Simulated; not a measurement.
# CH₂BrFOSi: Born-Oppenheimer dynamics

What does CH₂BrFOSi do in its first 15 fs with a Langevin thermostat, with the temperature set to 300 K?

Program: an electronic-structure code, Gaussian basis. Level of theory: r2SCAN/def2-SVP with D3(BJ) with three-body dispersion. These are calculated values, not measurements.

## Step 1: The geometry

The structure was relaxed beforehand with PBE0-D4 in a triple-zeta def2 set.

SMILES `FC1(Br)O[SiH2]1`, 7 atoms, charge 0, spin multiplicity 1.

Atoms are counted from 1 here; the program's logs count them from 0.

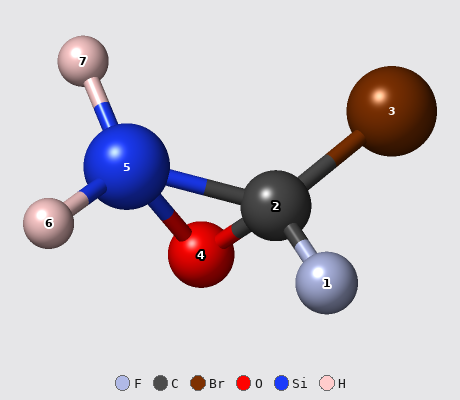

The structure; fluorine light blue, carbon dark grey, bromine brown, oxygen red, silicon blue, hydrogen pink; atoms are numbered from 1 in the order of the file.

## Step 2: Dynamics

Contents of in.yaml:

```yaml
crystal:
  periodic: [false, false, false]
  atoms:
    - {symbol: F, position_ang: [-0.738406, -1.278664, 1.321256]}
    - {symbol: C, position_ang: [0.078120, -0.729801, 0.408619]}
    - {symbol: Br, position_ang: [1.772728, -1.661409, 0.455971]}
    - {symbol: O, position_ang: [-0.498140, -0.662165, -0.855562]}
    - {symbol: Si, position_ang: [-0.156474, 0.912192, -0.331752]}
    - {symbol: H, position_ang: [-1.335061, 1.740933, -0.013994]}
    - {symbol: H, position_ang: [0.938433, 1.610913, -1.030338]}
basis:
  gaussian: {orbitals: def2-SVP}
hamiltonian: {xc: {name: r2SCAN}, dispersion: d3bjatm}
md: {timestep: 0.5 fs, n_steps: 30, ensemble: nvt_langevin, temperature: 300, initial_velocities: maxwell_boltzmann, friction: 0.01, seed: 929}
```

Run with:

```console
$ dft run in.yaml --threads 4 --pin off --events-out ev --progress --plain --max-ram 10444MiB
```

The log of the run:

```text
Functional definition: r2SCAN
  name "r2SCAN"
  cite "Furness, Kaplan, Ning, Perdew & Sun, J. Phys. Chem. Lett. 11, 8208 (2020) doi:10.1021/acs.jpclett.0c02405"
  cite "Furness, Kaplan, Ning, Perdew & Sun, J. Phys. Chem. Lett. 11, 9248 (2020) doi:10.1021/acs.jpclett.0c03077"
  parent r2scan
  parameter k0 = 0.174
  parameter k1 = 0.065
  parameter a1 = 4.9479
  exchange = r2scan_x(k0 = k0, k1 = k1, a1 = a1)
  correlation = r2scan_c
1106 factors; their error is unknown
mean field evaluation 1: about -83733.5079 eV, gradient 4.6e1 eV
mean field evaluation 2: about -83708.4739 eV, gradient 1.2e2 eV
mean field evaluation 4: about -83737.2825 eV, gradient 8.5e0 eV
mean field evaluation 8: about -83737.4005 eV, gradient 2.0e-1 eV
mean field evaluation 16: about -83737.2908 eV, gradient 2.0e-4 eV
mean field -83737.29076031 eV, -3077.2886762671 hartree, gradient 1.6e-5 eV, S^2 0.000000; 0 other end points of the search recorded, 0 dependent functions left out
the calculation of the forces begins
reference -83737.29076798 eV, -3077.2886765489 hartree; 37, 37 occupied and 65, 65 virtual orbitals, 1106 factors
md step     0: t =     0.00 fs  T =   257.1 K  F+E_penalty+E_count = -83737.33342507 eV  E_kin = 0.232668 eV  (28 SCF iters)
these checks for a lower state are left out or cut short: starts, cluster_reference, orbital_swaps, neighbouring_geometries, increment
1106 factors; their error is unknown
mean field -83737.28349995 eV, -3077.2884094537 hartree, gradient 2.1e-5 eV, S^2 0.000000; 0 other end points of the search recorded, 0 dependent functions left out
the calculation of the forces begins
reference -83737.28350761 eV, -3077.2884097353 hartree; 37, 37 occupied and 65, 65 virtual orbitals, 1106 factors
md step     1: t =     0.50 fs  T =   254.2 K  F+E_penalty+E_count = -83737.32617675 eV  E_kin = 0.230021 eV  (30 SCF iters)
these checks for a lower state are left out or cut short: starts, cluster_reference, orbital_swaps, neighbouring_geometries, increment
1106 factors; their error is unknown
mean field evaluation 32: about -83737.2711 eV, gradient 2.1e-5 eV
mean field -83737.27109736 eV, -3077.2879536671 hartree, gradient 2.1e-5 eV, S^2 0.000000; 0 other end points of the search recorded, 0 dependent functions left out
the calculation of the forces begins
reference -83737.27110502 eV, -3077.2879539485 hartree; 37, 37 occupied and 65, 65 virtual orbitals, 1106 factors
md step     2: t =     1.00 fs  T =   254.2 K  F+E_penalty+E_count = -83737.31378401 eV  E_kin = 0.230007 eV  (31 SCF iters)
[... from here on, the SCF cycles and remarks between the steps are left out ...]
md step     3: t =     1.50 fs  T =   246.2 K  F+E_penalty+E_count = -83737.29728978 eV  E_kin = 0.222795 eV  (31 SCF iters)
md step     4: t =     2.00 fs  T =   234.9 K  F+E_penalty+E_count = -83737.27885485 eV  E_kin = 0.212524 eV  (31 SCF iters)
md step     5: t =     2.50 fs  T =   213.7 K  F+E_penalty+E_count = -83737.26021299 eV  E_kin = 0.193337 eV  (31 SCF iters)
md step     6: t =     3.00 fs  T =   204.2 K  F+E_penalty+E_count = -83737.24366257 eV  E_kin = 0.184733 eV  (31 SCF iters)
md step     7: t =     3.50 fs  T =   177.4 K  F+E_penalty+E_count = -83737.23152492 eV  E_kin = 0.160514 eV  (31 SCF iters)
md step     8: t =     4.00 fs  T =   174.9 K  F+E_penalty+E_count = -83737.22525946 eV  E_kin = 0.158293 eV  (31 SCF iters)
md step     9: t =     4.50 fs  T =   178.5 K  F+E_penalty+E_count = -83737.22444888 eV  E_kin = 0.161499 eV  (31 SCF iters)
md step    10: t =     5.00 fs  T =   182.0 K  F+E_penalty+E_count = -83737.22595240 eV  E_kin = 0.164646 eV  (31 SCF iters)
md step    11: t =     5.50 fs  T =   171.9 K  F+E_penalty+E_count = -83737.22730600 eV  E_kin = 0.155531 eV  (31 SCF iters)
md step    12: t =     6.00 fs  T =   191.2 K  F+E_penalty+E_count = -83737.22601678 eV  E_kin = 0.172992 eV  (31 SCF iters)
md step    13: t =     6.50 fs  T =   183.1 K  F+E_penalty+E_count = -83737.22105482 eV  E_kin = 0.165712 eV  (31 SCF iters)
md step    14: t =     7.00 fs  T =   172.3 K  F+E_penalty+E_count = -83737.21366023 eV  E_kin = 0.155913 eV  (31 SCF iters)
md step    15: t =     7.50 fs  T =   164.0 K  F+E_penalty+E_count = -83737.20368619 eV  E_kin = 0.148364 eV  (31 SCF iters)
md step    16: t =     8.00 fs  T =   143.7 K  F+E_penalty+E_count = -83737.19280402 eV  E_kin = 0.130060 eV  (31 SCF iters)
md step    17: t =     8.50 fs  T =   121.2 K  F+E_penalty+E_count = -83737.18360732 eV  E_kin = 0.109663 eV  (31 SCF iters)
md step    18: t =     9.00 fs  T =   117.0 K  F+E_penalty+E_count = -83737.17559133 eV  E_kin = 0.105897 eV  (29 SCF iters)
md step    19: t =     9.50 fs  T =   109.1 K  F+E_penalty+E_count = -83737.16912913 eV  E_kin = 0.098678 eV  (33 SCF iters)
md step    20: t =    10.00 fs  T =   107.0 K  F+E_penalty+E_count = -83737.16521909 eV  E_kin = 0.096816 eV  (33 SCF iters)
md step    21: t =    10.50 fs  T =   118.4 K  F+E_penalty+E_count = -83737.16493999 eV  E_kin = 0.107143 eV  (32 SCF iters)
md step    22: t =    11.00 fs  T =   130.9 K  F+E_penalty+E_count = -83737.16852304 eV  E_kin = 0.118464 eV  (32 SCF iters)
md step    23: t =    11.50 fs  T =   148.0 K  F+E_penalty+E_count = -83737.17417353 eV  E_kin = 0.133876 eV  (32 SCF iters)
md step    24: t =    12.00 fs  T =   137.5 K  F+E_penalty+E_count = -83737.18157639 eV  E_kin = 0.124378 eV  (32 SCF iters)
md step    25: t =    12.50 fs  T =   143.0 K  F+E_penalty+E_count = -83737.19007384 eV  E_kin = 0.129402 eV  (32 SCF iters)
md step    26: t =    13.00 fs  T =   157.1 K  F+E_penalty+E_count = -83737.19836585 eV  E_kin = 0.142186 eV  (32 SCF iters)
md step    27: t =    13.50 fs  T =   156.3 K  F+E_penalty+E_count = -83737.20524394 eV  E_kin = 0.141382 eV  (32 SCF iters)
md step    28: t =    14.00 fs  T =   158.5 K  F+E_penalty+E_count = -83737.20960638 eV  E_kin = 0.143459 eV  (32 SCF iters)
md step    29: t =    14.50 fs  T =   147.4 K  F+E_penalty+E_count = -83737.21154823 eV  E_kin = 0.133416 eV  (32 SCF iters)
these checks for a lower state are left out or cut short: starts, cluster_reference, orbital_swaps, neighbouring_geometries, increment
1106 factors; their error is unknown
mean field -83737.16854452 eV, -3077.2841849195 hartree, gradient 2.3e-5 eV, S^2 0.000000; 0 other end points of the search recorded, 0 dependent functions left out
the calculation of the forces begins
reference -83737.16855221 eV, -3077.2841852022 hartree; 37, 37 occupied and 65, 65 virtual orbitals, 1106 factors
1106 factors; their error is unknown
mean field evaluation 256: about -83737.2767 eV, gradient 5.6e-1 eV
mean field -83737.16854452 eV, -3077.2841849195 hartree, gradient 2.3e-5 eV, S^2 0.000000; 1 other end points of the search recorded, 0 dependent functions left out
the calculation of the forces begins
reference -83737.16855221 eV, -3077.2841852022 hartree; 37, 37 occupied and 65, 65 virtual orbitals, 1106 factors
md step    30: t =    15.00 fs  T =   136.4 K  F+E_penalty+E_count = -83737.21125556 eV  E_kin = 0.123457 eV  (29 SCF iters)
Total energy: -83737.21126325 eV, -3077.2857548040 hartree
Atom 0 at    -0.759251    -1.273836     1.351441 Å, force     0.295029     0.163174    -0.816277 eV/Å
Atom 1 at     0.080097    -0.770456     0.395939 Å, force    -0.534275     0.473746    -0.340861 eV/Å
Atom 2 at     1.766125    -1.661175     0.478877 Å, force     0.425593    -0.368176     0.088961 eV/Å
Atom 3 at    -0.444132    -0.697213    -0.918910 Å, force    -0.478516    -0.443236     1.208829 eV/Å
Atom 4 at    -0.144244     0.902069    -0.340255 Å, force     0.301843    -0.465120    -0.150035 eV/Å
Atom 5 at    -1.235553     1.791576     0.056040 Å, force    -0.398338     0.143259     0.007847 eV/Å
Atom 6 at     0.871217     1.446211    -1.234192 Å, force     0.388665     0.496353     0.001537 eV/Å
Dipole moment:    -0.001866     0.650797    -0.047055 e Å
```

Wall time 33 s (4 threads of Intel Xeon 6975P-C, shared host).

## Step 3: The trajectory

One row in 2; energies are counted from the first frame:

| time (fs) | T (K) | potential (meV) | Si5–H7 (Å) |
| --- | --- | --- | --- |
| 0.0 | 257 | 0.0 | 1.475 |
| 1.0 | 254 | 19.6 | 1.449 |
| 2.0 | 235 | 54.6 | 1.429 |
| 3.0 | 204 | 89.8 | 1.420 |
| 4.0 | 175 | 108.2 | 1.424 |
| 5.0 | 182 | 107.5 | 1.443 |
| 6.0 | 191 | 107.4 | 1.470 |
| 7.0 | 172 | 119.8 | 1.496 |
| 8.0 | 144 | 140.6 | 1.520 |
| 9.0 | 117 | 157.8 | 1.534 |
| 10.0 | 107 | 168.2 | 1.540 |
| 11.0 | 131 | 164.9 | 1.534 |
| 12.0 | 137 | 151.8 | 1.519 |
| 13.0 | 157 | 135.1 | 1.499 |
| 14.0 | 159 | 123.8 | 1.477 |
| 15.0 | 136 | 122.2 | 1.458 |

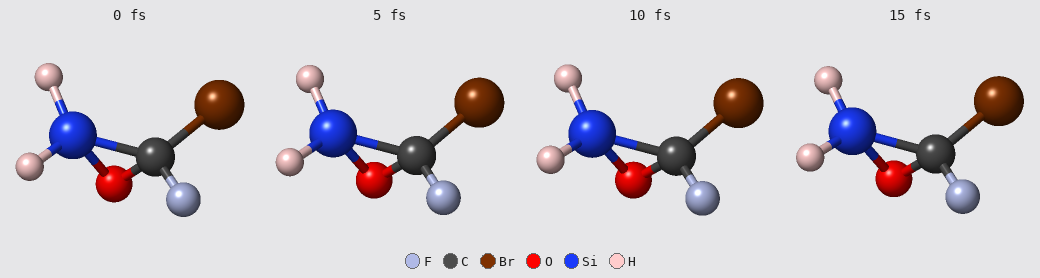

Four frames; sticks are those of the first frame.

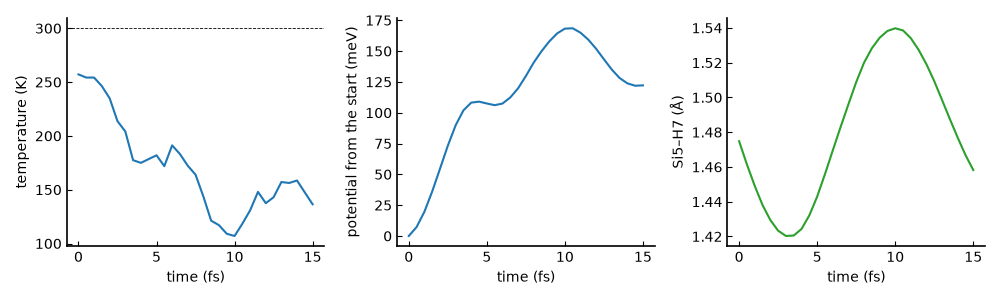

Temperature (the set value dashed), potential energy and the bond that swings most.

Positions (Å) and forces (eV/Å) at 15.0 fs:

```xyz
7

F    -0.759   -1.274    1.351    0.295    0.163   -0.816
C     0.080   -0.770    0.396   -0.534    0.474   -0.341
Br    1.766   -1.661    0.479    0.426   -0.368    0.089
O    -0.444   -0.697   -0.919   -0.479   -0.443    1.209
Si   -0.144    0.902   -0.340    0.302   -0.465   -0.150
H    -1.236    1.792    0.056   -0.398    0.143    0.008
H     0.871    1.446   -1.234    0.389    0.496    0.002
```

## Step 4: What came out

| quantity | value |
| --- | --- |
| length | 30 steps of 0.5 fs |
| temperature, first and last frame | 257, 136 K |
| temperature, second half | mean 137 K, from 107 to 164 K |
| swing of the potential | 168 meV |
| range of Si5–H7 | 1.420 to 1.540 Å |

**Reading.** From 257 K at the start the temperature swings between 107 and 257 K: with 7 atoms it has no steady value yet; energy flows between kinetic and potential parts, and any thermostat adds or takes heat. The first value differs from the one set because the log counts other degrees of freedom than the draw of velocities did. Si5–H7 swings most, by 0.12 Å; no bond breaks. A run of 15 fs gives no averages.
